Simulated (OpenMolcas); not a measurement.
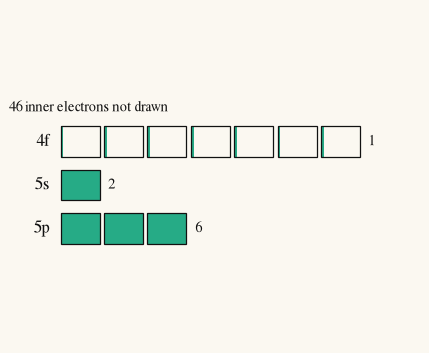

*The outer shells of the leading configuration of the lowest level: a box for each of the 2l + 1 orbitals, shaded by the share of the shell that is filled, with the electron count at the right.*

Multiconfigurational calculation for Ce³⁺

- system: Ce³⁺, among 8 point charges of −2 e at 2.4 Å, square antiprism (D4d), axial distortion 1.03, whose field is part of the energies.
- method: state-averaged CASSCF, active space 1 electron in the shell 4f, basis ANO-RCC-VDZP, DKH2 scalar Hamiltonian, spin-orbit coupling by RASSI with atomic mean-field integrals (OpenMolcas)

### Input
```
&GATEWAY
Coord
1

Ce 0.0 0.0 0.0
Basis=ANO-RCC-VDZP
Group=NoSym
NoMove
AngMom=0.0 0.0 0.0
AMFI
XField
8 Angstrom 0
1.900985 0.787414 1.235409 -2.000000
-0.787414 1.900985 1.235409 -2.000000
-1.900985 -0.787414 1.235409 -2.000000
0.787414 -1.900985 1.235409 -2.000000
1.900985 -0.787414 -1.235409 -2.000000
0.787414 1.900985 -1.235409 -2.000000
-1.900985 0.787414 -1.235409 -2.000000
-0.787414 -1.900985 -1.235409 -2.000000
&SEWARD
&RASSCF
FileOrb=start.orb
Symmetry=1
Spin=2
nActEl=1 0 0
Inactive=27
Ras2=7
CIRoot=7 7 1
SDav=7
CIMx=300
Iter=120 100
PrWF=0.3
OrbListing=Nothing
MaxOrb=0
>>> COPY $Project.JobIph JOB001
&RASSI
NrOfJobIphs=1 7
1 2 3 4 5 6 7
IphNames
JOB001
EJob
SpinOrbit
DIPRint=1.0
SOCoupling=1000.0
Subsets=2
Property=9
'ANGMOM' 1 'ANGMOM' 2 'ANGMOM' 3 'MLTPL  1' 1 'MLTPL  1' 2 'MLTPL  1' 3
'AMFI' 1 'AMFI' 2 'AMFI' 3
SOProperty=3
'ANGMOM' 1 'ANGMOM' 2 'ANGMOM' 3
```

The file start.orb holds starting orbitals from an earlier step. A driver script formed the levels outside the program, from RASSI's spin-orbit matrix and the active-space energies, averaged over the components of each term or state.

Hardware: 1 CPU thread, shared host.

Launched with:
```bash
OMP_NUM_THREADS=1 MOLCAS_MEM=2252 MOLCAS_PROJECT=a pymolcas a.inp > a.log  # once for each step of the input, in one work folder
```

### Output (extracts)
```
--- SEWARD ---
Basis set label: CE.ANO-RCC...7S6P4D2F1G.

      Electronic valence basis set:
      ------------------
      Associated Effective Charge  58.000000 au
      Associated Actual Charge     58.000000 au
      Nuclear Model: Point charge

      Shell  nPrim  nBasis  Cartesian Spherical Contaminant
         s      25       7        X
         p      22       6        X
         d      15       4                 X
         f      11       2                 X
         g       4       1                 X
                  Relativistic Douglas-Kroll-Hess integrals:
                    - DKH order of Hamiltonian: 2
                    - DKH order of Properties : 0
                  Atomic mean-field integrals
--- RASSCF ---
Wave function specifications:
      -----------------------------

      Number of closed shell electrons          54
      Number of electrons in active shells       1
      Max number of holes in RAS1 space          0
      Max nr of electrons in RAS3 space          0
      Number of inactive orbitals               27
      Number of active orbitals                  7
      Number of secondary orbitals              34
      Spin quantum number                      0.5
      State symmetry                             1
Orbital specifications:
      -----------------------

      Symmetry species                           1
                                                 a
      Frozen orbitals                            0
      Inactive orbitals                         27
      Active orbitals                            7
      RAS1 orbitals                              0
      RAS2 orbitals                              7
      RAS3 orbitals                              0
      Secondary orbitals                        34
      Deleted orbitals                           0
      Number of basis functions                 68
      Number of CSFs                             7
      Number of root(s) required                 7
      Iter CI   SX   CI       RASSCF       Energy    max ROT     max BLB   max BLB  Level Ln srch  Step   QN
          iter iter root      energy       change     param      element    value   shift minimum  type update
 Nr of preliminary CI iterations:   1
      Total energies have been shifted. Add                -8000.00 au
        1   1   11    0  -862.61345389    0.00E+00  -5.42E-02   26  41 1 -1.13E-01*  0.80   0.00    SX    NO
        2   1   10    0  -862.63611719   -2.27E-02*  2.51E-02   27  56 1 -3.82E-02*  0.88   0.00    SX    NO
        3   1   10    0  -862.63819828   -2.08E-03*  2.13E-02   26  38 1  1.62E-02*  0.89   0.00    SX    NO
        4   1    9    0  -862.63863615   -4.38E-04*  1.86E-02   26  38 1  8.77E-03*  0.89   0.00    SX    NO
        5   1    9    0  -862.63877611   -1.40E-04*  2.62E-02   26  38 1  5.04E-03*  0.89   2.50    LS   YES
        6   1    8    0  -862.63886341   -8.73E-05*  2.01E-02   27  56 1  2.68E-03*  0.88   1.18    QN   YES
        7   1    8    0  -862.63889305   -2.96E-05*  2.82E-02   27  56 1  2.23E-03*  0.88   2.50    LS   YES
        8   1    8    0  -862.63891369   -2.06E-05*  2.21E-02   26  38 1 -2.22E-03*  0.87   1.34    QN   YES
        9   1    8    0  -862.63893338   -1.97E-05*  2.53E-02   27  31 1  1.70E-03*  0.86   2.22    LS   YES
       10   1    8    0  -862.63894185   -8.47E-06* -8.44E-03   26  41 1 -2.22E-03*  0.86   1.06    QN   YES
       11   1    7    0  -862.63895082   -8.96E-06* -1.02E-02   27  56 1 -1.50E-03*  0.86   2.23    LS   YES
       12   1    7    0  -862.63895474   -3.92E-06* -4.10E-03   27  56 1 -7.27E-04*  0.86   1.02    QN   YES
       13   1    7    0  -862.63895560   -8.61E-07* -1.94E-03   27  42 1  2.86E-04*  0.86   1.48    LS   YES
       14   1    6    0  -862.63895570   -9.97E-08*  2.23E-04   21  50 1 -1.43E-04*  0.86   1.00    QN   YES
       15   1    5    0  -862.63895577   -7.50E-08*  1.36E-04   27  56 1  5.80E-05   0.86   1.61    LS   YES
       16   1    6    0  -862.63895578   -1.27E-08* -1.23E-04   21  50 1  5.60E-05   0.86   1.00    QN   YES
       17   1    6    0  -862.63895579   -7.33E-09   9.34E-05   21  50 1  1.69E-05   0.86   1.96    QN   YES
      Convergence after 17 iterations
       18   1    6    0  -862.63895579   -3.22E-09   9.34E-05   27  42 1 -1.01E-05   0.86   1.96    QN   YES
      Natural orbitals and occupation numbers for root  1
      sym 1:   0.000000  -0.000000  -0.000000   1.000000  -0.000000   0.000000   0.000000
      Natural orbitals and occupation numbers for root  2
      sym 1:   0.000000   0.000000  -0.000000  -0.000000   1.000000  -0.000000   0.000000
      Natural orbitals and occupation numbers for root  3
      sym 1:   0.000000  -0.000000   1.000000  -0.000000   0.000000   0.000000   0.000000
::    RASSCF root number  1 Total energy:  -8862.64548795
::    RASSCF root number  2 Total energy:  -8862.64205262
::    RASSCF root number  3 Total energy:  -8862.64205262
::    RASSCF root number  4 Total energy:  -8862.63638121
::    RASSCF root number  5 Total energy:  -8862.63638121
::    RASSCF root number  6 Total energy:  -8862.63516747
::    RASSCF root number  7 Total energy:  -8862.63516747
--- RASSI ---
SPIN-FREE ENERGIES:
  (Shifted by EMIN (a.u.) =      -8862.6454879538)

 SF State       Relative EMIN(au)   Rel lowest level(eV)    D:o, cm**(-1)      L_eff

     1             0.0000000000        0.0000000000              0.0000         2.9
     2             0.0034353322        0.0934801521            753.9683         2.9
     3             0.0034353322        0.0934801521            753.9683         2.9
     4             0.0091067394        0.2478070042           1998.6983         3.0
     5             0.0091067421        0.2478070757           1998.6989         3.0
     6             0.0103204842        0.2808346830           2265.0845         3.0
     7             0.0103204842        0.2808346830           2265.0845         3.0
     Dipole printing threshold changed to   1.00000000E+00

++ Dipole transition strengths (spin-free states):
   -----------------------------------------------
     for osc. strength at least  1.00000000E+00

  ( Max oscillator strength is only    4.2488976865971086E-007 )
--
Eigenvalues of complex Hamiltonian:
   -----------------------------------
  (Shifted by EMIN (a.u.) =      -8862.6454879538)

 SO State       Relative EMIN(au)   Rel lowest level(eV)    D:o, cm**(-1)     J-value

     1            -0.0042953683        0.0000000000              0.0000         2.4
     2            -0.0042953683        0.0000000000              0.0000         2.4
     3             0.0004734069        0.1297649838           1046.6252         2.1
     4             0.0004734069        0.1297649838           1046.6252         2.1
     5             0.0038050563        0.2204237840           1777.8377         1.2
     6             0.0038050563        0.2204237840           1777.8377         1.2
     7             0.0061690822        0.2847522040           2296.6814         3.4
     8             0.0061690822        0.2847522040           2296.6814         3.4
     9             0.0104630586        0.4015972561           3239.1003         3.1
    10             0.0104630586        0.4015972561           3239.1003         3.1
    11             0.0140472306        0.4991275454           4025.7351         2.6
    12             0.0140472306        0.4991275454           4025.7351         2.6
    13             0.0150626482        0.5267584644           4248.5935         1.4
    14             0.0150626482        0.5267584644           4248.5935         1.4
Weights of the five most important spin-orbit-free states for each spin-orbit state.

 SO State  Total energy (au)           Spin-free states, spin, and weights
 -------------------------------------------------------------------------------------------------------
    1        -0.004295       1 0.5  0.5895    3 0.5  0.2052    2 0.5  0.2052    6 0.5  0.0000    7 0.5  0.0000
    2        -0.004295       1 0.5  0.5895    3 0.5  0.2052    2 0.5  0.2052    6 0.5  0.0000    7 0.5  0.0000
    3         0.000473       2 0.5  0.2736    3 0.5  0.2736    4 0.5  0.2264    5 0.5  0.2264    6 0.5  0.0000
    4         0.000473       2 0.5  0.2736    3 0.5  0.2736    4 0.5  0.2264    5 0.5  0.2264    6 0.5  0.0000
    5         0.003805       6 0.5  0.4134    7 0.5  0.4134    5 0.5  0.0866    4 0.5  0.0866    2 0.5  0.0000
    6         0.003805       7 0.5  0.4134    6 0.5  0.4134    5 0.5  0.0866    4 0.5  0.0866    2 0.5  0.0000
    7         0.006169       1 0.5  0.4105    3 0.5  0.2948    2 0.5  0.2948    6 0.5  0.0000    7 0.5  0.0000
    8         0.006169       1 0.5  0.4105    3 0.5  0.2948    2 0.5  0.2948    6 0.5  0.0000    7 0.5  0.0000
    9         0.010463       4 0.5  0.2736    5 0.5  0.2736    2 0.5  0.2264    3 0.5  0.2264    7 0.5  0.0000
   10         0.010463       4 0.5  0.2736    5 0.5  0.2736    2 0.5  0.2264    3 0.5  0.2264    7 0.5  0.0000
   11         0.014047       5 0.5  0.4134    4 0.5  0.4134    7 0.5  0.0866    6 0.5  0.0866    3 0.5  0.0000
   12         0.014047       5 0.5  0.4134    4 0.5  0.4134    7 0.5  0.0866    6 0.5  0.0866    3 0.5  0.0000
```

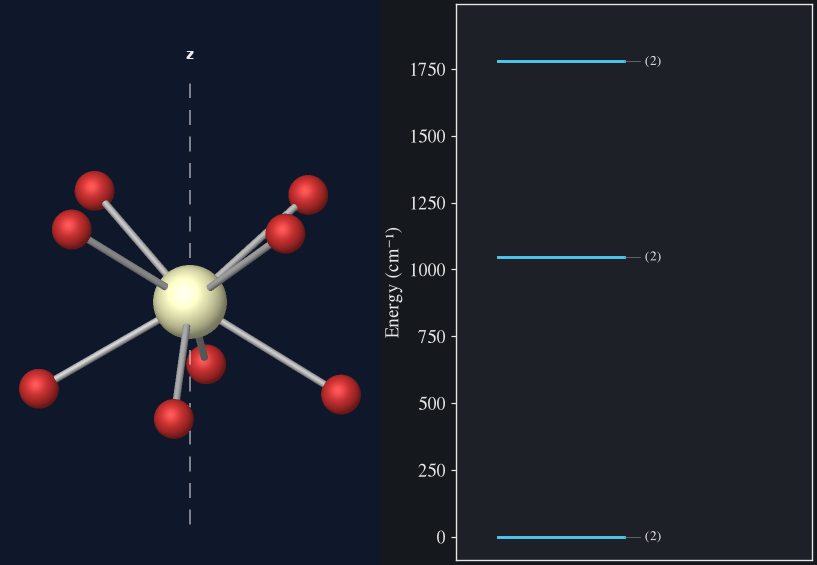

*Ce³⁺ (4f) among 8 point charges of −2 e at 2.4 Å, arranged as: square antiprism (D4d), axial distortion 1.03, with its levels. Labels give the representation in O, Td, D4 or D3 as the site allows (double group for half-integer spin) where it could be assigned and, in brackets, the degeneracy; spin-free states, where drawn, share the zero of the spin-orbit levels.*

The ground level is a Kramers doublet, 100 % from states of spin multiplicity 2, effective J = 2.44, with |mJ| = 1/2 the largest share (100 %). Its principal g values are 1.18, 2.11 and 2.11, easy-plane. The next level lies at 1,050 cm⁻¹. The lowest J multiplet spreads over 1,780 cm⁻¹.

### Key numbers

| quantity | value |
| --- | --- |
| outcome | converged |
| energy of the lowest spin-free term | −8862.64549 hartree |
| energy of the lowest spin-orbit level | −8862.64978 hartree |
| largest spread among components of a term | 0.0 cm⁻¹ |
| wall time | 3.3 s |

### Notes

Caveats: point charges have no covalency.
